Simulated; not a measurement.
Mg₆O₆F (charge −1): single-point calculation

System: Mg₆O₆F (defect cell, 13 atoms in the cell, total charge −1).
Method: DFT PBEsol, scalar-relativistic, plane waves, PAW, PAW set soft_1, no spin polarisation.

The structure derives from a Materials Project entry. Figures and captions count atoms from 1; the log counts them from 0 in places.

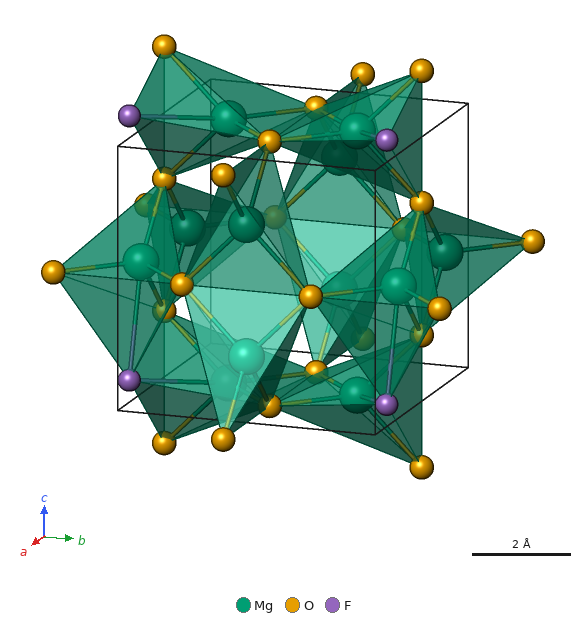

*The structure as given in the input (polyhedral view of the cell of the calculation, seen slightly off an axis; polyhedra are completed across the faces of the cell).*

The input:
```yaml
crystal:
  lattice:
    - [5.5908553031, 0.0, 0.0]
    - [0.0, 5.5908553031, 0.0]
    - [0.0, 0.0, 5.5908553031]
  atoms:
    - { symbol: Mg, position: [0.25, 0.0, 0.5] }
    - { symbol: Mg, position: [0.0, 0.5, 0.25] }
    - { symbol: Mg, position: [0.5, 0.75, 0.0] }
    - { symbol: Mg, position: [0.75, 0.0, 0.5] }
    - { symbol: Mg, position: [0.0, 0.5, 0.75] }
    - { symbol: Mg, position: [0.5, 0.25, 0.0] }
    - { symbol: O, position: [0.25, 0.5, 0.0] }
    - { symbol: O, position: [0.5, 0.0, 0.25] }
    - { symbol: O, position: [0.0, 0.75, 0.5] }
    - { symbol: O, position: [0.75, 0.5, 0.0] }
    - { symbol: O, position: [0.5, 0.0, 0.75] }
    - { symbol: O, position: [0.0, 0.25, 0.5] }
    - { symbol: F, position: [0.8750255931, 0.0, 0.0833333333] }
total_charge: -1
basis:
  ecutwfc: 420
kpoints:
  mp_grid: { grid: [4, 4, 4] }
hamiltonian:
  xc: pbesol
  pseudopotentials: { kind: paw, paw: { folder: soft_1 } }
scf:
  occupations: { method: gaussian, width: 0.05 }
output:
  forces: true
  stress: true
  eigenvalues: true
  write_density: true
  write_potential: true
  elf: true
  volumetric_format: npy
```

Machine: 4 threads of Intel Xeon @ 2.60GHz (Ice Lake), 24 GiB of memory available, shared host.

Launch command:
```bash
dft run input.yaml --threads 4 --pin off --max-ram 8192MiB --backend cpu --events-out ev --progress --plain --runs-dir out
```

Log:
```
Warning: [file] the record states the generating functional pbe (its physics header spells it `PBE`), which answers neither for hamiltonian.xc's functional nor for the pbesol family's — results may be inconsistent (PPs are generated against a specific XC)
Warning: [file] the record states the generating functional pbe (its physics header spells it `PBE`), which answers neither for hamiltonian.xc's functional nor for the pbesol family's — results may be inconsistent (PPs are generated against a specific XC)
Warning: [file] the record states the generating functional pbe (its physics header spells it `PBE`), which answers neither for hamiltonian.xc's functional nor for the pbesol family's — results may be inconsistent (PPs are generated against a specific XC)
Engine: dft, x86_64-unknown-linux-gnu
Pseudopotentials: kind: paw
Pseudopotential: Mg, paw, valence charge 10, recommended cutoff 420 eV (normal), [file]
Pseudopotential: O, paw, valence charge 6, recommended cutoff 420 eV (normal), [file]
Pseudopotential: F, paw, valence charge 7, recommended cutoff 420 eV (normal), [file]
Functional definition: PBEsol
  exchange = pbesol_x
  correlation = pbesol_c
Crystal: 13 atoms, lattice volume = 174.757 Å³
Basis set: ecut = 420 eV, 3407 PW (Γ), exchange–correlation on 80×80×80 points (8 copies of the dense FFT grid, shifted against one another)
Bands: 65, of which v1, the nominal top of the filled ones, is band 52 counted from 1 (51 counted from 0)
Symmetry: 2 space group operations
Space group: Pm (ITA 6), of the structure as read, at distance tolerance 5.6e-5 Å
k-points: 30 of 64 (time reversal used)
Non-local potential: Mg, projectors of the file, l = 0: 3, l = 1: 2, l = 2: 1
Non-local potential: O, projectors of the file, l = 0: 2, l = 1: 2, l = 2: 1
Non-local potential: F, projectors of the file, l = 0: 2, l = 1: 2, l = 2: 1
PAW form: soft (Blöchl's): semilocal exchange-correlation on the pseudo side does not see the compensation charge
PAW frozen core: Mg, regenerated for the run's functional, and the local potential with it (the file was generated under x = pbe(κ = 0.804, μ = 0.2195149727645171), c = pbe(β = 0.06672455060314922))
PAW frozen core: O, regenerated for the run's functional, and the local potential with it (the file was generated under x = pbe(κ = 0.804, μ = 0.2195149727645171), c = pbe(β = 0.06672455060314922))
PAW frozen core: F, regenerated for the run's functional, and the local potential with it (the file was generated under x = pbe(κ = 0.804, μ = 0.2195149727645171), c = pbe(β = 0.06672455060314922))
PAW one-centre angular grid: Mg, 110 points (default); XC on 64 Gauss nodes
PAW one-centre angular grid: O, 110 points (default); XC on 64 Gauss nodes
PAW one-centre angular grid: F, 110 points (default); XC on 64 Gauss nodes
Initial density: superposition of atomic densities (chi_scale 0.1, normalization cell, long waves kept (reshape's long-wave potential 0.31 eV rms))
Initial wavefunctions: pseudopotential atomic-orbital guess
Functional: x = pbesol(κ = 0.804, μ = 0.12345679012345678), c = pbesol(β = 0.046)
SCF iter   1: F=—  HF=-15659.558538 eV  |F-HF|=—  |Δ(HF+E_count)|=         —  Δρ=2.60e-1  dr2=1.57e2  ethr=3.10e-3  ⟨swp⟩=6.2  Hψ=8339  notcnv=0  defer=33
preconditioner: auto → LDOS  [metal: Δε(μ)=0.020 eV  Ē_g=10.703 eV  σ=0.050 eV  W_gap=0.22  n_scr=32 (ndim 8)  ℏωp=18.6 eV  f_vac=0.039  D(μ)=11.26/eV (n_scr^D=122)  β→1.0]
SCF iter   2: F=—  HF=-15650.009564 eV  |F-HF|=—  |Δ(HF+E_count)|=    9.55e0  Δρ=1.04e-1  dr2=1.46e1  ethr=3.10e-3  ⟨swp⟩=4.0  Hψ=4428  notcnv=0  defer=203
SCF iter   3: F=—  HF=-15649.851292 eV  |F-HF|=—  |Δ(HF+E_count)|=   1.58e-1  Δρ=9.95e-2  dr2=1.72e1  ethr=3.10e-3  ⟨swp⟩=3.1  Hψ=4538  notcnv=0  defer=209
SCF iter   4: F=—  HF=-15647.816961 eV  |F-HF|=—  |Δ(HF+E_count)|=    2.03e0  Δρ=3.43e-2  dr2=2.11e0  ethr=3.10e-3  ⟨swp⟩=3.1  Hψ=3409  notcnv=0  defer=210
SCF iter   5: F=—  HF=-15647.658937 eV  |F-HF|=—  |Δ(HF+E_count)|=   1.58e-1  Δρ=2.10e-2  dr2=8.83e-1  ethr=2.03e-3  ⟨swp⟩=2.6  Hψ=3188  notcnv=0  defer=206
SCF iter   6: F=—  HF=-15647.511631 eV  |F-HF|=—  |Δ(HF+E_count)|=   1.47e-1  Δρ=9.49e-3  dr2=2.24e-1  ethr=8.49e-4  ⟨swp⟩=2.3  Hψ=3116  notcnv=0  defer=208
SCF iter   7: F=—  HF=-15647.476026 eV  |F-HF|=—  |Δ(HF+E_count)|=   3.56e-2  Δρ=5.09e-3  dr2=3.92e-2  ethr=2.15e-4  ⟨swp⟩=3.0  Hψ=2917  notcnv=0  defer=208
SCF iter   8: F=—  HF=-15647.473602 eV  |F-HF|=—  |Δ(HF+E_count)|=   2.42e-3  Δρ=3.37e-3  dr2=1.81e-2  ethr=3.77e-5  ⟨swp⟩=2.2  Hψ=3161  notcnv=0  defer=210
SCF iter   9: F=—  HF=-15647.470022 eV  |F-HF|=—  |Δ(HF+E_count)|=   3.58e-3  Δρ=8.62e-4  dr2=1.72e-3  ethr=1.74e-5  ⟨swp⟩=2.0  Hψ=2587  notcnv=0  defer=210
SCF iter  10: F=—  HF=-15647.469637 eV  |F-HF|=—  |Δ(HF+E_count)|=   3.85e-4  Δρ=1.45e-4  dr2=2.73e-5  ethr=1.65e-6  ⟨swp⟩=2.0  Hψ=2579  notcnv=0  defer=210
SCF iter  11: F=—  HF=-15647.469302 eV  |F-HF|=—  |Δ(HF+E_count)|=   3.36e-4  Δρ=1.03e-4  dr2=1.74e-5  ethr=2.62e-8  ⟨swp⟩=2.0  Hψ=2560  notcnv=0  defer=210
SCF iter  12: F=—  HF=-15647.469301 eV  |F-HF|=—  |Δ(HF+E_count)|=   6.98e-7  Δρ=2.92e-5  dr2=1.22e-6  ethr=1.68e-8  ⟨swp⟩=2.0  Hψ=2579  notcnv=0  defer=210
SCF iter  13: F=-15647.469302 eV  HF=-15647.469302 eV  |F-HF|=1.58e-7  |Δ(HF+E_count)|=   8.25e-7  Δρ=7.44e-6  dr2=7.66e-8  ethr=9.62e-11  ⟨swp⟩=14.3  Hψ=15608  notcnv=0
SCF 1 converged in 13 iterations: F = -15647.469302 eV  dr2 = 7.66e-8
  greatest PAW one-centre occupation: 1.000 electrons in one spin orbital (limit 2), on the Mg atom at site 0 (counted from 0), in its partial waves of l = 0
```

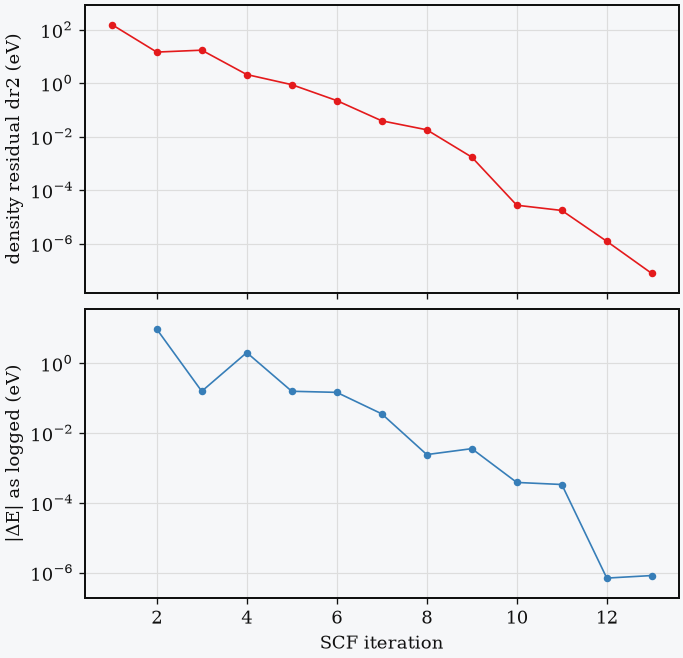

*Convergence of the self-consistent field: density residual dr2 and size of the energy change against the SCF iteration.*

The residual falls almost steadily, with no more than small rises.

```
SCF converged after 13 iterations
Free energy (F): -15647.469302 eV
Harris-Foulkes:  -15647.469302 eV  (|F-HF|=1.58e-7)
Internal energy: -15647.469302 eV  (E = F + TS)
E sigma→0 (E₀):  -15647.469302 eV
Fermi energy:    5.186522 eV
--- Per-component energies (eV) ---
  E_band       = -2190.322633
  E_kinetic    = 1654.344661
  E_local      = -13846.105819  (includes V_loc(G=0)·N_el)
  E_nonlocal   = 1576.412342
  E_hartree    = 4934.964961
  E_xc         = -674.310839
  E_vxc        = -868.450137  (∫ρ·V_xc dr)
  E_paw        = -2874.804184  (= ΣΔE_a)
  E_vpaw       = -576.464978  (= ΣTr[D̂ρ^β])
  E_aug_tail   = 0.004683  (compensation charges beyond the density's cutoff)
  E_ewald      = -6418.582450
  E_core_change = 0.607344  (= ΣΔE_core)
  E_smearing   = -0.000000  (= −TS)
  E_closure    = 0.000000  (closes the sum)
  E_deformation_potential = -12.240017  (in the stress; not in F)
  Σ components = -15647.469302   (vs F -15647.469302, Δ=0.00e0)
--- Forces (eV/Å), atoms counted from 1 ---
  atom   1  Mg    -0.35265207     0.00000000    -0.40567114
  atom   2  Mg    -0.30744529     0.00000000    -0.46103465
  atom   3  Mg     0.89138803     0.79789561     0.28234244
  atom   4  Mg     0.53035769     0.00000000    -1.01256547
  atom   5  Mg    -0.19885125     0.00000000     0.36737181
  atom   6  Mg     0.89138803    -0.79789561     0.28234244
  atom   7  O      0.26061368     0.00000000    -0.07698367
  atom   8  O     -2.31028929     0.00000000     1.18341795
  atom   9  O      0.21337871    -0.59845071     0.64049949
  atom  10  O     -0.50582013     0.00000000    -0.23243387
  atom  11  O     -0.63460410     0.00000000    -0.54709218
  atom  12  O      0.21337871     0.59845071     0.64049949
  atom  13  F      1.30914105     0.00000000    -0.66066036
  max |Σ_I F_I| component: 3.23e-5 eV/Å
--- Stress (GPa, compression-positive) ---
       -1.436578       0.000000      -0.662386
        0.000000      -3.669321       0.000000
       -0.662384       0.000000      -3.308779
  P = ⅓ Tr σ = -2.8049 GPa (-28.049 kbar)
--- Band table (eV; the first three rows and the last of 30) ---
  k-point 0: bands = ["-68.5541", "-68.5279", "-68.3952", "-68.3918", "-68.3881", "-68.3137", "-35.5433", "-35.5171", "-35.5170", "-35.5055", "-35.4803", "-35.4136", "-35.3912", "-35.3827", "-35.3769", "-35.3625", "-35.3500", "-35.3452", "-35.3406", "-35.3297", "-35.3117", "-35.2646", "-35.2555", "-35.2151", "-15.4492", "-12.8282", "-12.4382", "-12.3108", "-11.9391", "-11.9150", "-11.6705", "-0.1510", "-0.1148", "0.4494", "0.5405", "0.5844", "0.6350", "1.6322", "1.6853", "1.8854", "1.9544", "2.2068", "2.2707", "2.3925", "2.4738", "2.6339", "3.1189", "3.1408", "3.3031", "3.3741", "3.6113", "4.1843", "6.1862", "10.0058", "11.1098", "11.1609", "11.2206", "12.5898", "12.7130", "12.8605", "13.2047", "13.4002", "13.4885", "13.7341", "14.3004"]
  k-point 1: bands = ["-68.5539", "-68.5282", "-68.3952", "-68.3918", "-68.3881", "-68.3137", "-35.5425", "-35.5176", "-35.5166", "-35.4931", "-35.4808", "-35.4264", "-35.3909", "-35.3833", "-35.3764", "-35.3633", "-35.3496", "-35.3450", "-35.3406", "-35.3297", "-35.3117", "-35.2646", "-35.2556", "-35.2151", "-15.4461", "-12.7782", "-12.4943", "-12.2646", "-11.9387", "-11.9170", "-11.7292", "-0.1473", "-0.0524", "0.5181", "0.5739", "0.6214", "0.8858", "1.5163", "1.6992", "1.8796", "1.8893", "2.2777", "2.3131", "2.3765", "2.5014", "2.5728", "2.7182", "3.1170", "3.1478", "3.2791", "3.6064", "4.1755", "6.8042", "9.5326", "10.9858", "10.9864", "11.3588", "12.1389", "12.9368", "13.0177", "13.4302", "13.4846", "13.7091", "13.7400", "14.4710"]
  k-point 2: bands = ["-68.5536", "-68.5284", "-68.3952", "-68.3918", "-68.3881", "-68.3137", "-35.5417", "-35.5183", "-35.5161", "-35.4813", "-35.4701", "-35.4499", "-35.3905", "-35.3838", "-35.3760", "-35.3641", "-35.3493", "-35.3448", "-35.3406", "-35.3298", "-35.3117", "-35.2646", "-35.2556", "-35.2151", "-15.4430", "-12.6877", "-12.5899", "-12.2073", "-11.9383", "-11.9196", "-11.7993", "-0.1105", "-0.1059", "0.4927", "0.5842", "1.1861", "1.2841", "1.4410", "1.6268", "1.7084", "1.8122", "2.0132", "2.1412", "2.2880", "2.4604", "2.4654", "2.6598", "3.1122", "3.1554", "3.1978", "3.5994", "4.1824", "7.6796", "8.7326", "10.8371", "10.9587", "11.4840", "12.0498", "12.4485", "13.0248", "13.3956", "14.1024", "14.1043", "14.4385", "14.5251"]
  k-point 29: bands = ["-68.5536", "-68.5284", "-68.3917", "-68.3917", "-68.3916", "-68.3139", "-35.5416", "-35.5183", "-35.5159", "-35.4812", "-35.4703", "-35.4501", "-35.3859", "-35.3842", "-35.3792", "-35.3528", "-35.3497", "-35.3439", "-35.3122", "-35.3095", "-35.3083", "-35.3074", "-35.2586", "-35.2348", "-15.4333", "-12.4967", "-12.2810", "-12.2674", "-12.2421", "-12.1067", "-11.8377", "0.4971", "0.8524", "0.9194", "0.9236", "1.0694", "1.1671", "1.1806", "1.2412", "1.9289", "1.9418", "2.0165", "2.0888", "2.1420", "2.1855", "2.2908", "2.2943", "2.4314", "2.4532", "3.2136", "3.4394", "3.9613", "9.0043", "10.3101", "10.3153", "10.3185", "10.8289", "11.1910", "11.4339", "12.3330", "14.9983", "15.1180", "15.1353", "15.1742", "15.2326"]
```

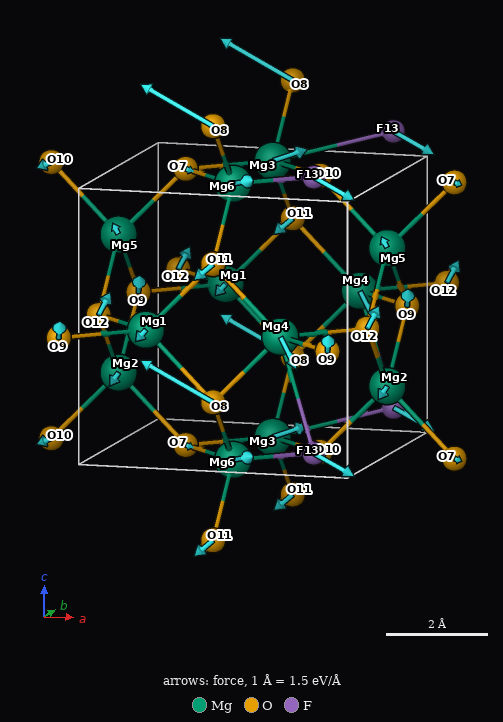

*Forces on the atoms as teal arrows (ball-and-stick view of the cell of the calculation, seen slightly off an axis; bonded neighbours outside the cell are drawn too; atoms are numbered from 1 in the order of the input).*

The largest act on O8 (2.60 eV/Å); F13 (1.47 eV/Å); Mg3, Mg6 (1.23 eV/Å); Mg4 (1.14 eV/Å), among others. The geometry is not a stationary point of this energy.

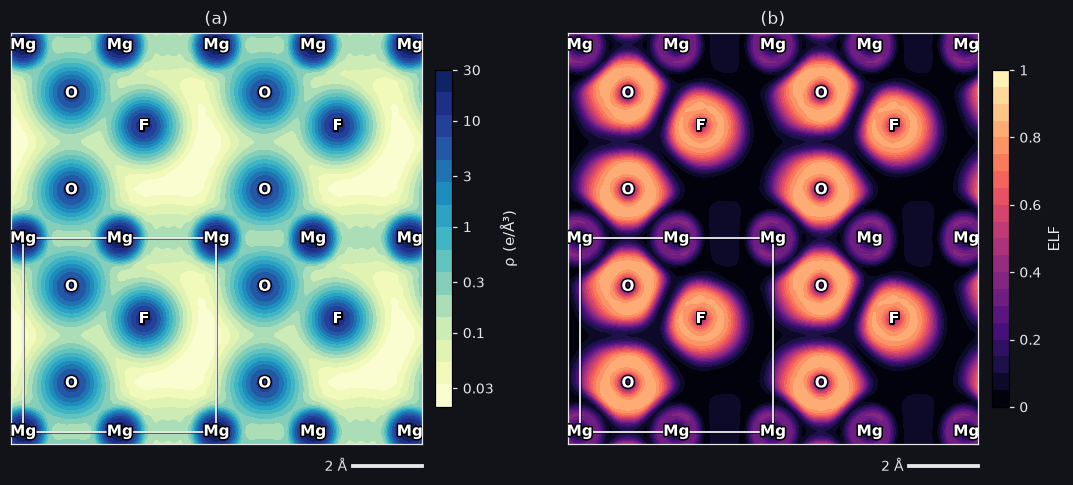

*(a) valence charge density (pseudo); (b) electron localisation function on the (010) plane of the calculation cell.*

Mg–O (1.98 Å): ρ is about 0.47 e/Å³ halfway; the ELF is about 0.40 at the midpoint. Mg–F (2.43 Å): ρ is about 0.14 e/Å³ halfway, with its minimum of 0.1 e/Å³ about 1.1 Å from Mg; the ELF is about 0.10 at the midpoint (a closed-shell, largely ionic contact). Away from the nuclei the density in this plane falls to 0.02 e/Å³ at its lowest. In a PAW calculation such maps are meaningful between the atoms, not at the nuclei.

Results in brief:

| quantity | value |
| --- | --- |
| outcome | converged |
| electrons treated | 104 |
| free energy | −15647.4693 eV |
| Fermi energy | 5.187 eV |
| gap on the k-point mesh | 2.00 eV |
| pressure | −2.80 GPa |
| largest force (length of the vector) | 2.596 eV/Å |
| wall time | 9.3 s (CPU time 36 s) |
| peak memory | 0.67 GiB |

Warnings of the run: the PAW datasets were made with another functional.
